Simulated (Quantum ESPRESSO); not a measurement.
# Magnetic state of BaCoS2 from several starts, part 2 of 3

A self-consistent run ends on one state, which hangs on the start. Several orders of BaCoS2 are started in Quantum ESPRESSO and their energies compared.

Quantum ESPRESSO 7.5; PBEsol with U = 3.5 eV on Co d (ortho-atomic projectors); plane waves with GBRV 1.5 PBEsol potentials, no spin-orbit coupling.

So far, absolute magnetization (μB): step 2 (run 1 (ferro ++)) 5.84.

## (3) Start 2: antiferro +−

File pw.in:

```
&CONTROL
  calculation = 'scf'
  prefix = 'pwscf'
  outdir = './tmp'
  pseudo_dir = './pseudo'
  disk_io = 'nowf'
/
&SYSTEM
  ibrav = 0
  celldm(1) = 8
  nat = 8
  ntyp = 4
  ecutwfc = 40
  ecutrho = 280
  nbnd = 51
  occupations = 'smearing'
  smearing = 'fd'
  degauss = 0.00367493
  nspin = 2
  starting_magnetization(1) = 0
  starting_magnetization(2) = 0.1765
  starting_magnetization(3) = -0.1765
  starting_magnetization(4) = 0
/
&ELECTRONS
  conv_thr = 1.6d-08
  electron_maxstep = 150
  mixing_beta = 0.3
/
ATOMIC_SPECIES
Ba    137.3270 ba_pbesol_v1.uspp.F.UPF
Co1    58.9332 co_pbesol_v1.2.uspp.F.UPF
Co2    58.9332 co_pbesol_v1.2.uspp.F.UPF
S      32.0600 s_pbesol_v1.4.uspp.F.UPF
CELL_PARAMETERS alat
   0.7607683054095   -0.7668272397966    0.0000000000000
   0.7607683054095    0.7668272397966    0.0000000000000
   0.0000000000000    0.0000000000000    2.1119106737286
ATOMIC_POSITIONS crystal
Ba      0.7500000000    0.2500000000    0.1981000000
Ba      0.2500000000    0.7500000000    0.8019000000
Co1     0.7500000000    0.2500000000    0.5932000000
Co2     0.2500000000    0.7500000000    0.4068000000
S       0.7500000000    0.2500000000    0.8496000000
S       0.2500000000    0.7500000000    0.1504000000
S       0.7500000000    0.7500000000    0.5000000000
S       0.2500000000    0.2500000000    0.5000000000
K_POINTS automatic
4 4 2 0 0 0
HUBBARD {ortho-atomic}
U Co1-3d 3.5000
U Co2-3d 3.5000
```

Command:

```bash
$ OMP_NUM_THREADS=1 mpirun -n 4 pw.x -nk 4 -in pw.in > pw.out
```

What it wrote:

```text
[banner, memory and clock lines left out]
Program PWSCF v.7.5 starts

     Message from routine setup:
     using ibrav=0 with symmetry is DISCOURAGED, use correct ibrav instead

     bravais-lattice index     =            0
     lattice parameter (alat)  =       8.0000  a.u.
     unit-cell volume          =    1261.6109 (a.u.)^3
     number of atoms/cell      =            8
     number of atomic types    =            4
     number of electrons       =        78.00
     number of Kohn-Sham states=           51
     kinetic-energy cutoff     =      40.0000  Ry
     charge density cutoff     =     280.0000  Ry
     scf convergence threshold =      1.6E-08
     mixing beta               =       0.3000
     number of iterations used =            8  plain     mixing
     Exchange-correlation= SLA  PW   PSX  PSC
                           (   1   4  10   8   0   0   0)
     Hubbard projectors: ortho-atomic
     Hubbard parameters of DFT+U (Dudarev formulation) in eV:
     U(Co1-3d) =  3.5000
     U(Co2-3d) =  3.5000

     Internal variables: lda_plus_u =T, lda_plus_u_kind = 0

     Internal variables: orbital_resolved =F, hub_pot_fix =F, apply_U = F

     celldm(1)=   8.000000  celldm(2)=   0.000000  celldm(3)=   0.000000
     celldm(4)=   0.000000  celldm(5)=   0.000000  celldm(6)=   0.000000

     crystal axes: (cart. coord. in units of alat)
               a(1) = (   0.760768  -0.766827   0.000000 )
               a(2) = (   0.760768   0.766827   0.000000 )
               a(3) = (   0.000000   0.000000   2.111911 )

     reciprocal axes: (cart. coord. in units 2 pi/alat)
               b(1) = (  0.657230 -0.652037  0.000000 )
               b(2) = (  0.657230  0.652037 -0.000000 )
               b(3) = ( -0.000000  0.000000  0.473505 )

     PseudoPot. # 1 for Ba read from file:
     ba_pbesol_v1.uspp.F.UPF
     Pseudo is Ultrasoft + core correction, Zval = 10.0

     PseudoPot. # 2 for Co read from file:
     co_pbesol_v1.2.uspp.F.UPF
     Pseudo is Ultrasoft + core correction, Zval = 17.0

     PseudoPot. # 3 for Co read from file:
     co_pbesol_v1.2.uspp.F.UPF
     Pseudo is Ultrasoft + core correction, Zval = 17.0

     PseudoPot. # 4 for S  read from file:
     s_pbesol_v1.4.uspp.F.UPF
     Pseudo is Ultrasoft + core correction, Zval =  6.0

     atomic species   valence    mass     pseudopotential
     Ba               10.00   137.32700     Ba( 1.00)
     Co1              17.00    58.93320     Co( 1.00)
     Co2              17.00    58.93320     Co( 1.00)
     S                 6.00    32.06000     S ( 1.00)

     Starting magnetic structure
     atomic species   magnetization
     Ba              0.000
     Co1             0.176
     Co2            -0.176
     S               0.000

      4 Sym. Ops. (no inversion) found ( 2 have fractional translation)

   Cartesian axes

     site n.     atom                  positions (alat units)
         1        Ba     tau(   1) = (   0.7607683  -0.3834136   0.4183695  )
         2        Ba     tau(   2) = (   0.7607683   0.3834136   1.6935412  )
         3        Co1    tau(   3) = (   0.7607683  -0.3834136   1.2527854  )
         4        Co2    tau(   4) = (   0.7607683   0.3834136   0.8591253  )
         5        S      tau(   5) = (   0.7607683  -0.3834136   1.7942793  )
         6        S      tau(   6) = (   0.7607683   0.3834136   0.3176314  )
         7        S      tau(   7) = (   1.1411525  -0.0000000   1.0559553  )
         8        S      tau(   8) = (   0.3803842   0.0000000   1.0559553  )

     number of k points=    14  Fermi-Dirac smearing, width (Ry)=  0.0037
                       cart. coord. in units 2pi/alat
        k(    1) = (   0.0000000   0.0000000   0.0000000), wk =   0.0312500
        k(    2) = (   0.0000000   0.0000000  -0.2367524), wk =   0.0312500
        k(    3) = (   0.1643076   0.1630093   0.0000000), wk =   0.1250000
        k(    4) = (   0.1643076   0.1630093  -0.2367524), wk =   0.1250000
        k(    5) = (  -0.3286152  -0.3260187   0.0000000), wk =   0.0625000
        [... 9 further k-points ...]

     Dense  grid:    99833 G-vectors     FFT dimensions: (  48,  48,  90)

     Smooth grid:    43153 G-vectors     FFT dimensions: (  36,  36,  72)

     Check: negative core charge=   -0.000011
     Generating pointlists ...
     new r_m :   0.3036 (alat units)  2.4288 (a.u.) for type    1
     new r_m :   0.2234 (alat units)  1.7869 (a.u.) for type    2
     new r_m :   0.2234 (alat units)  1.7869 (a.u.) for type    3
     new r_m :   0.2234 (alat units)  1.7869 (a.u.) for type    4

     Initial potential from superposition of free atoms

     starting charge      75.9722, renormalised to      78.0000

     negative rho (up, down):  9.954E-02 9.954E-02

     STARTING HUBBARD OCCUPATIONS:

     =================== HUBBARD OCCUPATIONS ===================
     ------------------------ ATOM    3 ------------------------
     Tr[ns(  3)] (up, down, total) =   5.00000  2.00000  7.00000
     Atomic magnetic moment for atom   3 =   3.00000
     [... lines left out ...]
     ------------------------ ATOM    4 ------------------------
     Tr[ns(  4)] (up, down, total) =   2.00000  5.00000  7.00000
     Atomic magnetic moment for atom   4 =  -3.00000
     [... lines left out ...]
     Number of occupied Hubbard levels =   14.0000

     Atomic wfc used for Hubbard projectors are orthogonalized

     Starting wfcs are   68 randomized atomic wfcs

     Self-consistent Calculation

     iteration #  1     ecut=    40.00 Ry     beta= 0.30
     Davidson diagonalization with overlap
     ethr =  1.00E-02,  avg # of iterations =  3.9

     =================== HUBBARD OCCUPATIONS ===================
     ------------------------ ATOM    3 ------------------------
     Tr[ns(  3)] (up, down, total) =   4.71888  1.27275  5.99163
     Atomic magnetic moment for atom   3 =   3.44614
     [... lines left out ...]
     ------------------------ ATOM    4 ------------------------
     Tr[ns(  4)] (up, down, total) =   1.27234  4.71942  5.99177
     Atomic magnetic moment for atom   4 =  -3.44708
     [... lines left out ...]
     Number of occupied Hubbard levels =   11.9834

     negative rho (up, down):  9.548E-02 9.548E-02

     total energy              =    -831.20148499 Ry
     estimated scf accuracy    <       6.60519370 Ry

     total magnetization       =     0.00 Bohr mag/cell
     absolute magnetization    =     7.40 Bohr mag/cell

     iteration #  2     ecut=    40.00 Ry     beta= 0.30
     Davidson diagonalization with overlap
     ethr =  8.47E-03,  avg # of iterations =  3.5

     negative rho (up, down):  9.461E-02 9.461E-02

     total energy              =    -831.80080787 Ry
     estimated scf accuracy    <      13.67517081 Ry

     total magnetization       =    -0.00 Bohr mag/cell
     absolute magnetization    =     1.38 Bohr mag/cell

     [... further iterations left out ...]

     iteration # 29     ecut=    40.00 Ry     beta= 0.30
     Davidson diagonalization with overlap
     ethr =  1.73E-10,  avg # of iterations =  2.0

     negative rho (up, down):  8.915E-02 8.916E-02

     total energy              =    -833.33644292 Ry
     estimated scf accuracy    <       0.00000005 Ry

     total magnetization       =     0.00 Bohr mag/cell
     absolute magnetization    =     5.52 Bohr mag/cell

     iteration # 30     ecut=    40.00 Ry     beta= 0.30
     Davidson diagonalization with overlap
     ethr =  6.31E-11,  avg # of iterations =  2.1

     negative rho (up, down):  8.916E-02 8.916E-02

     Magnetic moment per site  (integrated on atomic sphere of radius R)
     atom   1 (R=0.304)  charge=  7.3893  magn=  0.0027
     atom   2 (R=0.304)  charge=  7.3893  magn= -0.0027
     atom   3 (R=0.223)  charge= 14.9519  magn=  2.4205
     atom   4 (R=0.223)  charge= 14.9519  magn= -2.4206
     atom   5 (R=0.223)  charge=  3.7783  magn=  0.0532
     atom   6 (R=0.223)  charge=  3.7783  magn= -0.0532
     atom   7 (R=0.223)  charge=  3.7890  magn=  0.0000
     atom   8 (R=0.223)  charge=  3.7890  magn=  0.0000

     End of self-consistent calculation

     =================== HUBBARD OCCUPATIONS ===================
     ------------------------ ATOM    3 ------------------------
     Tr[ns(  3)] (up, down, total) =   4.92762  2.44275  7.37037
     Atomic magnetic moment for atom   3 =   2.48487
     [... lines left out ...]
     ------------------------ ATOM    4 ------------------------
     Tr[ns(  4)] (up, down, total) =   2.44275  4.92762  7.37037
     Atomic magnetic moment for atom   4 =  -2.48487
     [... lines left out ...]
     Number of occupied Hubbard levels =   14.7407

     [... lines left out ...]
     the Fermi energy is     9.1123 ev

!    total energy              =    -833.33644294 Ry
     estimated scf accuracy    <          6.6E-09 Ry
     smearing contrib. (-TS)   =      -0.00150549 Ry
     internal energy E=F+TS    =    -833.33493745 Ry

     The total energy is F=E-TS. E is the sum of the following terms:
     one-electron contribution =    -690.00945185 Ry
     hartree contribution      =     375.66603481 Ry
     xc contribution           =    -153.54538727 Ry
     ewald contribution        =    -365.59050443 Ry
     Hubbard energy            =       0.14437130 Ry

     total magnetization       =     0.00 Bohr mag/cell
     absolute magnetization    =     5.52 Bohr mag/cell

     convergence has been achieved in  30 iterations
```

The job ended after 2.7 min (4 MPI ranks of Arm Neoverse V1, shared host; peak memory 1.2 GiB; 11 min of CPU time).

Spin moment in the atom's sphere by atom:

| atom | spin moment in the atom's sphere (μB) |
| --- | --- |
| Ba1 | 0.00 |
| Ba2 | 0.00 |
| Co3 | 2.42 |
| Co4 | -2.42 |
| S5 | 0.05 |
| S6 | -0.05 |
| S7 | 0.00 |
| S8 | 0.00 |

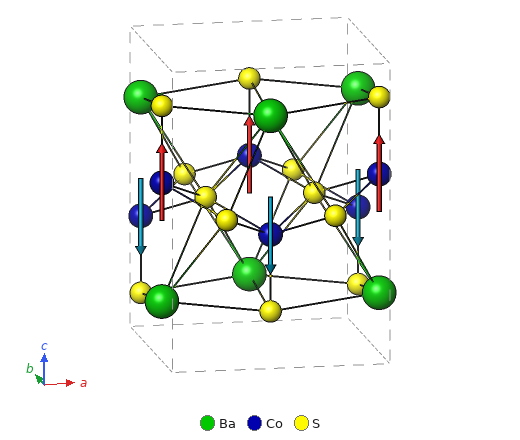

Spin moment in the atom's sphere as arrows, the longest 2.42 μB. Up and down stand for the sign. Arrows give size and sign along the axis of quantisation, drawn up and down the page. The two directions have two colours. Some periodic images of atoms are drawn too.

Read from the output:

- smearing term TS: 0.02048 eV
- magnetization: 0 μB
- absolute magnetization: 5.519 μB
- final state: antiferromagnetic

## (4) Ranking

An order is kept where moments of 0.15 μB or more survive with the typed signs; meshes match where a doubled cell samples the same k points as the first cell.

Orders:

| start | final state | typed order kept | energy over the lowest (meV a seeded atom) | largest site moment (μB) | net moment (μB a cell of the first run) | mesh matched | CPU time (s) |
| --- | --- | --- | --- | --- | --- | --- | --- |
| ferro ++ | ferromagnetic | yes | 13.58 | 2.433 | 5.75 | yes | 432.7 |
| antiferro +- | antiferromagnetic | yes | 0 | 2.421 | 0 | yes | 648.2 |

## (5) The lowest state again, with its states saved

pw.in: that of step 3 with these lines changed.

```diff
@@ -5,3 +5,3 @@
   pseudo_dir = './pseudo'
-  disk_io = 'nowf'
+  disk_io = 'low'
 /
@@ -14,3 +14,3 @@
   ecutrho = 280
-  nbnd = 51
+  nbnd = 55
   occupations = 'smearing'
```

What it wrote:

```text
     [... lines left out ...]
Program PWSCF v.7.5 starts
     [... lines left out ...]
     number of atoms/cell      =            8
     [... lines left out ...]
     number of electrons       =        78.00
     number of Kohn-Sham states=           55
     kinetic-energy cutoff     =      40.0000  Ry
     charge density cutoff     =     280.0000  Ry
     scf convergence threshold =      1.6E-08
     [... lines left out ...]
      4 Sym. Ops. (no inversion) found ( 2 have fractional translation)
     [... lines left out ...]
     number of k points=    14  Fermi-Dirac smearing, width (Ry)=  0.0037
     [... lines left out ...]
     iteration # 33     ecut=    40.00 Ry     beta= 0.30
     [... lines left out ...]
     Magnetic moment per site  (integrated on atomic sphere of radius R)
     atom   1 (R=0.304)  charge=  7.3893  magn=  0.0027
     atom   2 (R=0.304)  charge=  7.3893  magn= -0.0026
     atom   3 (R=0.223)  charge= 14.9518  magn=  2.4208
     atom   4 (R=0.223)  charge= 14.9520  magn= -2.4203
     atom   5 (R=0.223)  charge=  3.7783  magn=  0.0532
     atom   6 (R=0.223)  charge=  3.7783  magn= -0.0532
     atom   7 (R=0.223)  charge=  3.7889  magn=  0.0001
     atom   8 (R=0.223)  charge=  3.7889  magn=  0.0001
     [... lines left out ...]
     Tr[ns(  3)] (up, down, total) =   4.92765  2.44252  7.37017
     [... lines left out ...]
     Tr[ns(  4)] (up, down, total) =   2.44303  4.92759  7.37061
     [... lines left out ...]
     the Fermi energy is     9.1123 ev
!    total energy              =    -833.33644292 Ry
     estimated scf accuracy    <       0.00000001 Ry
     smearing contrib. (-TS)   =      -0.00150644 Ry
     [... lines left out ...]
     total magnetization       =     0.00 Bohr mag/cell
     absolute magnetization    =     5.52 Bohr mag/cell
     convergence has been achieved in  33 iterations
```

Wall time 3 min (4 MPI ranks); peak memory 1.2 GiB.

Read from the output:

- smearing term TS: 0.02050 eV
- magnetization: 0 μB
- absolute magnetization: 5.519 μB
- final state: antiferromagnetic
- largest moment: 2.421 μB

[end of part 2 of 3]

[Logs and program files are shortened in this print: banners, set-up blocks, solver, clock and traceback lines can be left out without a mark of their own.]

[Logs are printed without paths, hosts, clocks, repeated set-up lines and the standing remarks that a program may print on its own settings, such as how far it seeks lower states.]

[Hosts, paths, dates, database ids (printed as entryN), source tags and the programs' standing remarks are cut or masked in the printed files.]

[Where a cell is said to come from a database of computed structures, the database is the Materials Project.]
